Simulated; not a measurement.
Geometry relaxation, with input and output: Rh$_{8}$CO (part 1 of 4)

- system: Rh$_{8}$CO (slab, 10 atoms in the cell)
- method: DFT LDA, scalar-relativistic, plane waves, PAW, no spin polarisation

The structure derives from an entry of the Crystallography Open Database. The input holds or restrains some coordinates. Forces given for the steps count only the free coordinates. Figures and captions count atoms from 1; the log counts them from 0 in places.

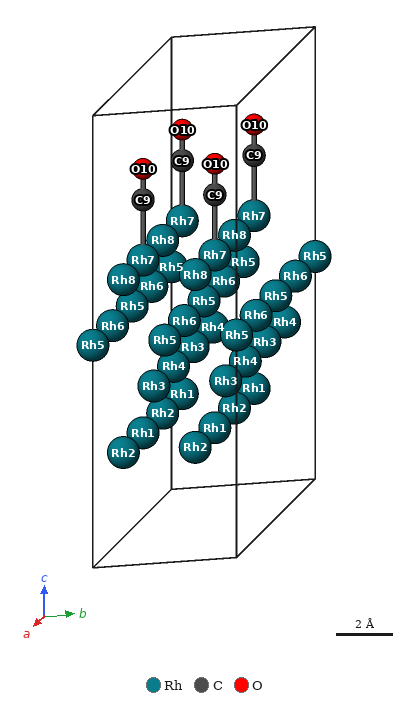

Figure 1. The input geometry (ball-and-stick view of the 2 × 2 repeat of the cell, with the vacuum cut short, seen slightly off an axis; atoms are numbered from 1 in the order of the input). An atom can appear more than once, as a periodic image.

## Input
```yaml
crystal:
  lattice:
    - [5.3085184768, 0.0, 0.0]
    - [-1.3271296192, 2.2986559287, 0.0]
    - [0.0, 0.0, 26.6515807791]
  atoms:
    - { symbol: Rh, position: [0.3333333333, 0.3333333333, 0.3189304256] }
    - { symbol: Rh, position: [0.8333333333, 0.3333333333, 0.3189304256] }
    - { symbol: Rh, position: [0.6666666667, 0.6666666667, 0.4002461873] }
    - { symbol: Rh, position: [0.1666666667, 0.6666666667, 0.4002461873] }
    - { symbol: Rh, position: [-1.22e-08, -1.22e-08, 0.4800688037] }
    - { symbol: Rh, position: [0.4999999878, -1.22e-08, 0.4800688037] }
    - { symbol: Rh, position: [0.3333333168, 0.3333333168, 0.5600923087] }
    - { symbol: Rh, position: [0.8333333168, 0.3333333168, 0.5600923087] }
    - { symbol: C, position: [0.3333333168, 0.3333333168, 0.6441398562] }
    - { symbol: O, position: [0.3333333168, 0.3333333168, 0.6872892667] }
basis:
  ecutwfc: 420
kpoints:
  mp_grid: { grid: [6, 12, 1] }
hamiltonian:
  xc: lda
scf:
  occupations: { method: gaussian, width: 0.1 }
output:
  forces: true
  eigenvalues: true
  write_density: true
  write_potential: true
  elf: true
  volumetric_format: npy
relax:
  adjacent_minimum: "off"
  f_tol: 0.03
  max_steps: 70
  constraints: [{ sites: [0, 1, 2, 3] }]
efield:
  axis: 3
  dipole_correction: true
```

Launch command:
```bash
dft run input.yaml --threads 2 --pin off --max-ram 5120MiB --backend cpu --events-out ev --progress --plain --runs-dir out
```

## Log
```
Engine: dft, x86_64-unknown-linux-gnu
Pseudopotentials: kind: paw
Pseudopotential: Rh, paw, valence charge 17, recommended cutoff 420 eV (normal), Rh.paw
Pseudopotential: C, paw, valence charge 4, recommended cutoff 420 eV (normal), C.paw
Pseudopotential: O, paw, valence charge 6, recommended cutoff 420 eV (normal), O.paw
Functional definition: SPW92
  exchange = slater_x
  correlation = pw_c
Crystal: 10 atoms, lattice volume = 325.215 Å³
Basis set: ecut = 420 eV, 6399 PW (Γ)
Bands: 88, of which v1, the nominal top of the filled ones, is band 73 counted from 1 (72 counted from 0)
Symmetry: 2 space group operations
Space group: Pm (ITA 6), of the structure as read, at distance tolerance 6.9e-5 Å
k-points: 25 of 72 (time reversal used)
Non-local potential: Rh, projectors of the file, l = 0: 3, l = 1: 2, l = 2: 2, l = 3: 1
Non-local potential: C, projectors of the file, l = 0: 2, l = 1: 2, l = 2: 1
Non-local potential: O, projectors of the file, l = 0: 2, l = 1: 2, l = 2: 1
PAW form: soft (Blöchl's): semilocal exchange-correlation on the pseudo side does not see the compensation charge
PAW frozen core: Rh, regenerated for the run's functional, and the local potential with it (the file was generated under x = pbe(κ = 0.804, μ = 0.2195149727645171), c = pbe(β = 0.06672455060314922))
PAW frozen core: C, regenerated for the run's functional, and the local potential with it (the file was generated under x = pbe(κ = 0.804, μ = 0.2195149727645171), c = pbe(β = 0.06672455060314922))
PAW frozen core: O, regenerated for the run's functional, and the local potential with it (the file was generated under x = pbe(κ = 0.804, μ = 0.2195149727645171), c = pbe(β = 0.06672455060314922))
PAW one-centre angular grid: Rh, 590 points (default); XC on 64 Gauss nodes
PAW one-centre angular grid: C, 110 points (default); XC on 64 Gauss nodes
PAW one-centre angular grid: O, 110 points (default); XC on 64 Gauss nodes
Initial density: superposition of atomic densities (neutral atoms: chi_scale 0, normalization atom), corrected by the library's trained network
Initial wavefunctions: pseudopotential atomic-orbital guess
Functional: x = slater, c = lda
SCF iter   1: F=—  HF=-51022.127984 eV  |F-HF|=—  |Δ(HF+E_count)|=         —  Δρ=1.04e-2  dr2=1.31e0  ethr=1.77e-3  p=0.005 e·Å  D=2.93e-3 V/Å  ΔV_dip=-0.08 eV  dr2_dipole=2.84e-1  V_vac-E_F(+/−)=5.17/5.25 eV  ⟨swp⟩=7.6  Hψ=9617  notcnv=0  defer=21
efield: sawtooth ramp at fractional position 0.9531 (placed from the atoms, in the widest stretch of the axis that holds none; the zero of the levels goes with the place), width 0.1000; the density the first Hamiltonian is built on has a dipole p = 0.005 e·Å; the dipole correction subtracts the counter field D = 2.93e-3 V/Å, which shifts the + side's vacuum level by -0.08 eV against the − side's; the planar-averaged density in the ramp window peaks in size at 5.5e-5 e/Å³
preconditioner: auto → LDOS  [metal: Δε(μ)=0.008 eV  Ē_g=6.533 eV  σ=0.100 eV  W_gap=0.04  n_scr=60 (ndim 8)  ℏωp=18.6 eV  f_vac=0.567  D(μ)=11.25/eV (n_scr^D=68)  β→1.0]
SCF iter   2: F=—  HF=-51022.107203 eV  |F-HF|=—  |Δ(HF+E_count)|=   2.08e-2  Δρ=7.84e-3  dr2=1.67e-1  ethr=8.95e-4  p=0.010 e·Å  D=5.77e-3 V/Å  ΔV_dip=-0.15 eV  dr2_dipole=2.89e-3  V_vac-E_F(+/−)=5.38/5.53 eV  ⟨swp⟩=2.0  Hψ=3666  notcnv=0  defer=137
SCF iter   3: F=—  HF=-51022.066167 eV  |F-HF|=—  |Δ(HF+E_count)|=   4.10e-2  Δρ=1.63e-3  dr2=1.59e-2  ethr=1.14e-4  p=0.012 e·Å  D=6.80e-3 V/Å  ΔV_dip=-0.18 eV  dr2_dipole=2.15e-3  V_vac-E_F(+/−)=5.34/5.52 eV  ⟨swp⟩=3.1  Hψ=5086  notcnv=0  defer=137
SCF iter   4: F=—  HF=-51022.064834 eV  |F-HF|=—  |Δ(HF+E_count)|=   1.33e-3  Δρ=5.18e-4  dr2=4.38e-3  ethr=1.09e-5  p=0.013 e·Å  D=7.03e-3 V/Å  ΔV_dip=-0.19 eV  dr2_dipole=1.04e-3  V_vac-E_F(+/−)=5.33/5.52 eV  ⟨swp⟩=2.0  Hψ=2984  notcnv=0  defer=130
SCF iter   5: F=—  HF=-51022.064714 eV  |F-HF|=—  |Δ(HF+E_count)|=   1.20e-4  Δρ=1.93e-4  dr2=2.71e-4  ethr=3.00e-6  p=0.013 e·Å  D=7.28e-3 V/Å  ΔV_dip=-0.19 eV  dr2_dipole=5.42e-5  V_vac-E_F(+/−)=5.34/5.53 eV  ⟨swp⟩=1.8  Hψ=2529  notcnv=0  defer=124
SCF iter   6: F=—  HF=-51022.064765 eV  |F-HF|=—  |Δ(HF+E_count)|=   5.14e-5  Δρ=6.66e-5  dr2=2.62e-5  ethr=1.86e-7  p=0.013 e·Å  D=7.16e-3 V/Å  ΔV_dip=-0.19 eV  dr2_dipole=5.41e-6  V_vac-E_F(+/−)=5.34/5.53 eV  ⟨swp⟩=2.2  Hψ=3068  notcnv=0  defer=121
SCF iter   7: F=-51022.064774 eV  HF=-51022.064774 eV  |F-HF|=7.50e-7  |Δ(HF+E_count)|=   8.41e-6  Δρ=2.33e-5  dr2=2.77e-6  ethr=1.54e-8  p=0.013 e·Å  D=7.10e-3 V/Å  ΔV_dip=-0.19 eV  dr2_dipole=5.69e-7  V_vac-E_F(+/−)=5.34/5.53 eV  ⟨swp⟩=23.0  Hψ=22045  notcnv=0
SCF 1 converged in 7 iterations: F = -51022.064774 eV  dr2 = 2.77e-6
  Residual-converged pass: ⟨swp⟩=1.0  Hψ=2300  notcnv=0  max |occ|·‖R‖ = 7.0e-9 eV (tolerance 1.0e-8 eV)  dr2=2.77e-6  dr2_onsite=8.86e-8  max |Δocc| = 5.5e-11
  greatest PAW one-centre occupation: 1.000 electrons in one spin orbital (limit 2), on the Rh atom at site 5 (counted from 0), in its partial waves of l = 0
relax step   1: F+E_penalty+E_count = -51022.06477448 eV  Δ(F+E_penalty+E_count) = +0.000e0 eV  max|allowed force component| = 3.136e0 eV/Å  Δτ_max = 0.0000 Å  (7 SCF iters, dr2 threshold 2.25e-5 eV, accepted)
Initial density: handed on by an earlier stage of this run
Initial wavefunctions: those handed on with the density
iter 1 solved again at ethr=7.32e-4 eV; its pass at ethr=3.10e-3 eV (dr2=1.07e0 eV) is discarded
SCF iter   1: F=—  HF=-51023.044947 eV  |F-HF|=—  |Δ(HF+E_count)|=         —  Δρ=2.08e-2  dr2=1.09e0  ethr=7.32e-4  p=0.013 e·Å  D=7.10e-3 V/Å  ΔV_dip=-0.19 eV  dr2_dipole=3.21e-1  V_vac-E_F(+/−)=5.35/5.54 eV  ⟨swp⟩=1.2  Hψ=8495  notcnv=0  defer=121
efield: sawtooth ramp at fractional position 0.9531 (handed on by an earlier solve), width 0.1000; the density the first Hamiltonian is built on has a dipole p = 0.013 e·Å; the dipole correction subtracts the counter field D = 7.10e-3 V/Å, which shifts the + side's vacuum level by -0.19 eV against the − side's; the planar-averaged density in the ramp window peaks in size at 9.5e-7 e/Å³
preconditioner: auto → LDOS  [metal: Δε(μ)=0.011 eV  Ē_g=6.667 eV  σ=0.100 eV  W_gap=0.06  n_scr=60 (ndim 8)  ℏωp=18.6 eV  f_vac=0.569  D(μ)=10.68/eV (n_scr^D=64)  β→1.0]
SCF iter   2: F=—  HF=-51023.008256 eV  |F-HF|=—  |Δ(HF+E_count)|=   3.67e-2  Δρ=9.86e-3  dr2=4.36e-1  ethr=7.32e-4  p=-0.014 e·Å  D=-7.83e-3 V/Å  ΔV_dip=0.21 eV  dr2_dipole=1.38e-2  V_vac-E_F(+/−)=5.74/5.53 eV  ⟨swp⟩=3.0  Hψ=3479  notcnv=0  defer=121
SCF iter   3: F=—  HF=-51022.946565 eV  |F-HF|=—  |Δ(HF+E_count)|=   6.17e-2  Δρ=5.39e-3  dr2=1.14e-1  ethr=2.99e-4  p=-0.026 e·Å  D=-1.47e-2 V/Å  ΔV_dip=0.39 eV  dr2_dipole=3.10e-3  V_vac-E_F(+/−)=5.91/5.52 eV  ⟨swp⟩=2.6  Hψ=3848  notcnv=0  defer=124
SCF iter   4: F=—  HF=-51022.924122 eV  |F-HF|=—  |Δ(HF+E_count)|=   2.24e-2  Δρ=6.20e-4  dr2=8.25e-4  ethr=7.80e-5  p=-0.020 e·Å  D=-1.10e-2 V/Å  ΔV_dip=0.29 eV  dr2_dipole=6.54e-6  V_vac-E_F(+/−)=5.82/5.52 eV  ⟨swp⟩=2.4  Hψ=3319  notcnv=0  defer=124
SCF iter   5: F=—  HF=-51022.924390 eV  |F-HF|=—  |Δ(HF+E_count)|=   2.68e-4  Δρ=2.55e-4  dr2=2.60e-4  ethr=5.65e-7  p=-0.020 e·Å  D=-1.11e-2 V/Å  ΔV_dip=0.30 eV  dr2_dipole=2.56e-6  V_vac-E_F(+/−)=5.82/5.52 eV  ⟨swp⟩=3.0  Hψ=4710  notcnv=0  defer=124
SCF iter   6: F=-51022.924385 eV  HF=-51022.924381 eV  |F-HF|=4.50e-6  |Δ(HF+E_count)|=   8.96e-6  Δρ=8.45e-5  dr2=2.80e-5  ethr=6.85e-8  p=-0.020 e·Å  D=-1.12e-2 V/Å  ΔV_dip=0.30 eV  dr2_dipole=8.09e-8  V_vac-E_F(+/−)=5.82/5.53 eV  ⟨swp⟩=23.0  Hψ=24301  notcnv=0
SCF 2 converged in 6 iterations: F = -51022.924385 eV  dr2 = 2.80e-5
  greatest PAW one-centre occupation: 1.000 electrons in one spin orbital (limit 2), on the Rh atom at site 6 (counted from 0), in its partial waves of l = 0
relax step   2: F+E_penalty+E_count = -51022.92438536 eV  Δ(F+E_penalty+E_count) = -8.596e-1 eV  max|allowed force component| = 2.249e0 eV/Å  Δτ_max = 0.1947 Å  (6 SCF iters, dr2 threshold 1.00e-4 eV, accepted)
iter 1 solved again at ethr=1.48e-3 eV; its pass at ethr=3.10e-3 eV (dr2=2.16e0 eV) is discarded
SCF iter   1: F=—  HF=-51022.599206 eV  |F-HF|=—  |Δ(HF+E_count)|=         —  Δρ=2.26e-2  dr2=2.20e0  ethr=1.48e-3  p=-0.020 e·Å  D=-1.12e-2 V/Å  ΔV_dip=0.30 eV  dr2_dipole=6.39e-1  V_vac-E_F(+/−)=5.84/5.54 eV  ⟨swp⟩=1.0  Hψ=9417  notcnv=0  defer=103
efield: sawtooth ramp at fractional position 0.9531 (handed on by an earlier solve), width 0.1000; the density the first Hamiltonian is built on has a dipole p = -0.020 e·Å; the dipole correction subtracts the counter field D = -1.12e-2 V/Å, which shifts the + side's vacuum level by +0.30 eV against the − side's; the planar-averaged density in the ramp window peaks in size at 1.5e-6 e/Å³
preconditioner: auto → LDOS  [metal: Δε(μ)=0.017 eV  Ē_g=6.882 eV  σ=0.100 eV  W_gap=0.09  n_scr=60 (ndim 8)  ℏωp=18.6 eV  f_vac=0.575  D(μ)=10.47/eV (n_scr^D=60)  β→1.0]
SCF iter   2: F=—  HF=-51022.692636 eV  |F-HF|=—  |Δ(HF+E_count)|=   9.34e-2  Δρ=1.88e-2  dr2=2.27e0  ethr=1.48e-3  p=-0.134 e·Å  D=-7.46e-2 V/Å  ΔV_dip=1.99 eV  dr2_dipole=6.46e-2  V_vac-E_F(+/−)=7.51/5.52 eV  ⟨swp⟩=3.6  Hψ=5880  notcnv=0  defer=120
SCF iter   3: F=—  HF=-51022.320980 eV  |F-HF|=—  |Δ(HF+E_count)|=   3.72e-1  Δρ=4.49e-3  dr2=9.13e-2  ethr=1.48e-3  p=-0.106 e·Å  D=-5.92e-2 V/Å  ΔV_dip=1.58 eV  dr2_dipole=3.76e-4  V_vac-E_F(+/−)=7.09/5.51 eV  ⟨swp⟩=2.3  Hψ=3816  notcnv=0  defer=144
SCF iter   4: F=—  HF=-51022.303914 eV  |F-HF|=—  |Δ(HF+E_count)|=   1.71e-2  Δρ=1.50e-3  dr2=7.55e-3  ethr=6.25e-5  p=-0.102 e·Å  D=-5.69e-2 V/Å  ΔV_dip=1.52 eV  dr2_dipole=5.72e-4  V_vac-E_F(+/−)=7.03/5.51 eV  ⟨swp⟩=3.0  Hψ=4122  notcnv=0  defer=146
SCF iter   5: F=—  HF=-51022.303151 eV  |F-HF|=—  |Δ(HF+E_count)|=   7.63e-4  Δρ=4.82e-4  dr2=1.17e-3  ethr=5.17e-6  p=-0.105 e·Å  D=-5.86e-2 V/Å  ΔV_dip=1.56 eV  dr2_dipole=2.72e-6  V_vac-E_F(+/−)=7.07/5.51 eV  ⟨swp⟩=2.2  Hψ=3451  notcnv=0  defer=146
SCF iter   6: F=—  HF=-51022.303194 eV  |F-HF|=—  |Δ(HF+E_count)|=   4.26e-5  Δρ=1.74e-4  dr2=1.36e-4  ethr=7.99e-7  p=-0.105 e·Å  D=-5.84e-2 V/Å  ΔV_dip=1.56 eV  dr2_dipole=5.15e-7  V_vac-E_F(+/−)=7.07/5.51 eV  ⟨swp⟩=2.4  Hψ=3058  notcnv=0  defer=146
SCF iter   7: F=-51022.303280 eV  HF=-51022.303268 eV  |F-HF|=1.24e-5  |Δ(HF+E_count)|=   7.40e-5  Δρ=7.85e-5  dr2=3.15e-5  ethr=6.85e-8  p=-0.105 e·Å  D=-5.86e-2 V/Å  ΔV_dip=1.56 eV  dr2_dipole=1.96e-7  V_vac-E_F(+/−)=7.07/5.51 eV  ⟨swp⟩=23.8  Hψ=25174  notcnv=0
SCF 3 converged in 7 iterations: F = -51022.303280 eV  dr2 = 3.15e-5
relax step   3: F+E_penalty+E_count = -51022.30327993 eV  Δ(F+E_penalty+E_count) = +6.211e-1 eV  max|allowed force component| = 8.804e0 eV/Å  Δτ_max = 0.1945 Å  (7 SCF iters, dr2 threshold 1.00e-4 eV, rejected (line search))
iter 1 solved again at ethr=1.01e-3 eV; its pass at ethr=3.10e-3 eV (dr2=1.47e0 eV) is discarded
```

Run time: the LDA relaxation behind this (10 atoms in its input) took 3.5 min of wall time on 2 threads of Intel Xeon Platinum 8488C (Sapphire Rapids), with a peak memory of 0.97 GiB. The host was shared, so the time is rough. The program was a development build.
